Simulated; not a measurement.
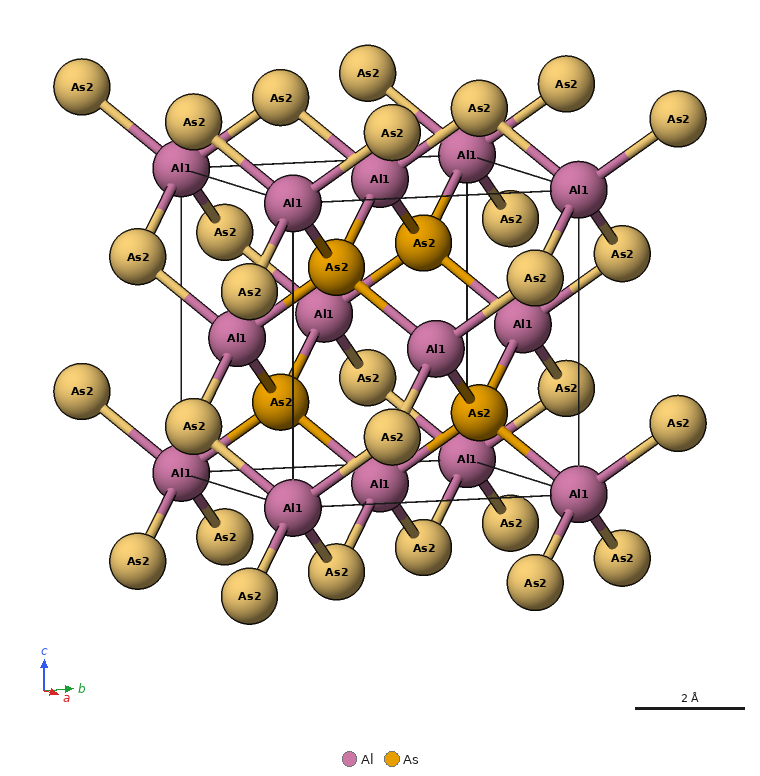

Fig. 1: The structure (ball-and-stick view of the cell 4 times as large as that of the calculation, set on its symmetry axes, seen slightly off an axis; neighbours outside the cell are drawn fainter; atoms are numbered from 1 in the order of the input). An atom can appear more than once, as a periodic image. Near neighbours in the periodic cell (some may lie outside the picture): Al has 4 As at 2.45 Å; As has 4 Al at 2.45 Å.

# Single-point calculation, with input and output: AlAs

The run: single-point calculation of AlAs (2 atoms in the cell). Method and program: DFT LDA, scalar-relativistic, plane waves, PAW, no spin polarisation.

The structure derives from an entry of the Crystallography Open Database. Figures and captions count atoms from 1; the log counts them from 0 in places.

The input
```yaml
crystal:
  lattice:
    - [0.0, 2.8304, 2.8304]
    - [2.8304, 0.0, 2.8304]
    - [2.8304, 2.8304, 0.0]
  atoms:
    - { symbol: Al, position: [0.0, 0.0, 0.0] }
    - { symbol: As, position: [0.75, 0.75, 0.75] }
basis:
  ecutwfc: 420
kpoints:
  mp_grid: { grid: [6, 6, 6] }
hamiltonian:
  xc: lda
scf:
  occupations: { method: gaussian, width: 0.1 }
output:
  forces: true
  stress: true
  eigenvalues: true
```

Machine: 1 thread of Arm Neoverse V2, 128 GiB of memory available, shared host.

Run as:
```bash
dft run input.yaml --threads 1 --pin off --max-ram 1228MiB --backend cpu --events-out ev --progress --plain --runs-dir out
```

Output
```
Engine: dft, aarch64-unknown-linux-gnu
Pseudopotentials: kind: paw
Pseudopotential: Al, paw, valence charge 3, recommended cutoff 420 eV (normal), Al.paw
Pseudopotential: As, paw, valence charge 15, recommended cutoff 420 eV (normal), As.paw
Functional definition: SPW92
  exchange = slater_x
  correlation = pw_c
Crystal: 2 atoms, lattice volume = 45.350 Å³
Basis set: ecut = 420 eV, 893 PW (Γ)
Bands: 13, of which v1, the nominal top of the filled ones, is band 9 counted from 1 (8 counted from 0)
Symmetry: 24 space group operations
Space group: F-43m (ITA 216), of the structure as read, at distance tolerance 3.6e-5 Å
k-points: 16 of 216 (time reversal used)
Non-local potential: Al, projectors of the file, l = 0: 2, l = 1: 2, l = 2: 1
Non-local potential: As, projectors of the file, l = 0: 2, l = 1: 2, l = 2: 3, l = 3: 1
PAW form: soft (Blöchl's): semilocal exchange-correlation on the pseudo side does not see the compensation charge
PAW frozen core: Al, regenerated for the run's functional, and the local potential with it (the file was generated under x = pbe(κ = 0.804, μ = 0.2195149727645171), c = pbe(β = 0.06672455060314922))
PAW frozen core: As, regenerated for the run's functional, and the local potential with it (the file was generated under x = pbe(κ = 0.804, μ = 0.2195149727645171), c = pbe(β = 0.06672455060314922))
PAW one-centre angular grid: Al, 110 points (default); XC on 64 Gauss nodes
PAW one-centre angular grid: As, 590 points (default); XC on 64 Gauss nodes
Initial density: superposition of atomic densities (neutral atoms: chi_scale 0, normalization atom), corrected by the library's trained network
Initial wavefunctions: pseudopotential atomic-orbital guess
Functional: x = slater, c = lda
SCF iter   1: F=—  HF=-5287.476698 eV  |F-HF|=—  |Δ(HF+E_count)|=         —  Δρ=3.90e-3  dr2=3.54e-3  ethr=1.77e-3  ⟨swp⟩=5.2  Hψ=1214  notcnv=0
preconditioner: auto → none  [insulator: Δε(μ)=1.341 eV  Ē_g=9.854 eV  σ=0.100 eV  W_gap=1.00  n_scr=14 (ndim 8)  ℏωp=15.6 eV  f_vac=0.006  D(μ)=0.00/eV (n_scr^D=0)  ε∞_Penn≈3.5]
SCF iter   2: F=—  HF=-5287.475766 eV  |F-HF|=—  |Δ(HF+E_count)|=   9.32e-4  Δρ=1.93e-3  dr2=7.92e-4  ethr=1.97e-5  ⟨swp⟩=1.4  Hψ=353  notcnv=0
SCF iter   3: F=—  HF=-5287.475659 eV  |F-HF|=—  |Δ(HF+E_count)|=   1.07e-4  Δρ=1.34e-4  dr2=8.75e-6  ethr=4.40e-6  ⟨swp⟩=1.1  Hψ=219  notcnv=0
SCF iter   4: F=—  HF=-5287.475657 eV  |F-HF|=—  |Δ(HF+E_count)|=   2.70e-6  Δρ=1.41e-5  dr2=8.02e-8  ethr=4.86e-8  ⟨swp⟩=2.0  Hψ=350  notcnv=0
iter 5 did not close the SCF: its close was put off for the readings that it lacked (scf_convergence_deferred on its scf_iter line)
SCF iter   5: F=-5287.475656 eV  HF=-5287.475656 eV  |F-HF|=1.69e-8  |Δ(HF+E_count)|=   1.97e-7  Δρ=9.06e-6  dr2=1.67e-8  ethr=4.45e-10  ⟨swp⟩=2.0  Hψ=352  notcnv=0
SCF iter   6: F=-5287.475656 eV  HF=-5287.475656 eV  |F-HF|=1.10e-8  |Δ(HF+E_count)|=   2.87e-9  Δρ=2.50e-6  dr2=4.83e-9  ethr=9.29e-11  ⟨swp⟩=2.0  Hψ=700  notcnv=0
SCF 1 converged in 6 iterations: F = -5287.475656 eV  dr2 = 4.83e-9
  greatest PAW one-centre occupation: 0.999 electrons in one spin orbital (limit 2), on the As atom at site 1 (counted from 0), in its partial waves of l = 2
SCF converged after 6 iterations
Free energy (F): -5287.475656 eV
Harris-Foulkes:  -5287.475656 eV  (|F-HF|=1.10e-8)
Internal energy: -5287.475656 eV  (E = F + TS)
E sigma→0 (E₀):  -5287.475656 eV
Fermi energy:    6.799698 eV
--- Per-component energies (eV) ---
  E_band       = -272.305521
  E_kinetic    = 127.364238
  E_local      = -2122.671785  (includes V_loc(G=0)·N_el)
  E_nonlocal   = -654.139671
  E_hartree    = 1132.046424
  E_xc         = -118.396410
  E_vxc        = -109.058351  (∫ρ·V_xc dr)
  E_paw        = -2197.473345  (= ΣΔE_a)
  E_vpaw       = 222.103251  (= ΣTr[D̂ρ^β])
  E_aug_tail   = 0.000005  (compensation charges beyond the density's cutoff)
  E_ewald      = -1456.336059
  E_core_change = 2.130947  (= ΣΔE_core)
  E_smearing   = -0.000000  (= −TS)
  E_closure    = 0.000000  (closes the sum)
  Σ components = -5287.475656   (vs F -5287.475656, Δ=0.00e0)
--- Forces (eV/Å), atoms counted from 1 ---
  atom   1  Al    -0.00000000     0.00000000     0.00000000
  atom   2  As     0.00000000    -0.00000000    -0.00000000
  max |Σ_I F_I| component: 1.90e-16 eV/Å
--- Stress (GPa, compression-positive) ---
       -1.216569       0.000000      -0.000000
       -0.000000      -1.216569       0.000000
       -0.000000       0.000000      -1.216569
  P = ⅓ Tr σ = -1.2166 GPa (-12.166 kbar)
--- Band table (eV; the first three rows and the last of 16) ---
  k-point 0: bands = ["-28.3883", "-28.3883", "-28.3883", "-28.3774", "-28.3774", "-5.7833", "6.1267", "6.1267", "6.1267", "7.9732", "10.3891", "10.3891", "10.3891"]
  k-point 1: bands = ["-28.3882", "-28.3881", "-28.3881", "-28.3773", "-28.3773", "-5.5169", "3.9968", "5.8652", "5.8652", "8.8152", "10.8216", "10.8216", "11.2226"]
  k-point 2: bands = ["-28.3881", "-28.3876", "-28.3876", "-28.3772", "-28.3772", "-4.8444", "1.6115", "5.4673", "5.4673", "8.3690", "10.9571", "10.9571", "13.4799"]
  k-point 15: bands = ["-28.3885", "-28.3871", "-28.3864", "-28.3777", "-28.3767", "-3.8142", "0.9288", "3.1818", "3.4325", "9.2190", "10.1660", "13.1608", "13.8765"]
```

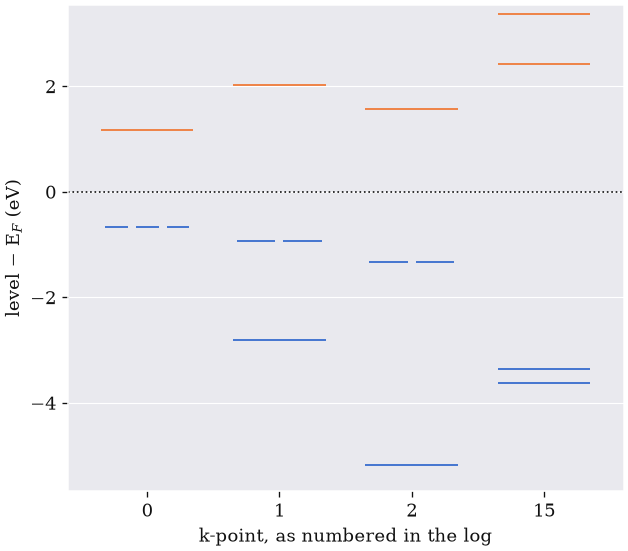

Fig. 2: Kohn–Sham levels near the Fermi level (dotted) at the few k-points that the log prints; levels within 0.02 eV of each other stand side by side. Among these points the highest filled and lowest empty levels are 1.85 eV apart; the gap on the full mesh, 1.35 eV, has an edge at a point that isn't printed.

Results in brief

```csv
quantity,value
outcome,converged
space group (tolerance 0.01 Å),F-43m (216)
electrons treated,18
free energy,−5287.4757 eV
Fermi energy,6.800 eV
gap on the k-point mesh,1.35 eV
pressure,−1.22 GPa
largest force (length of the vector),under 0.001 eV/Å
wall time,1 s
peak memory,0.27 GiB
```
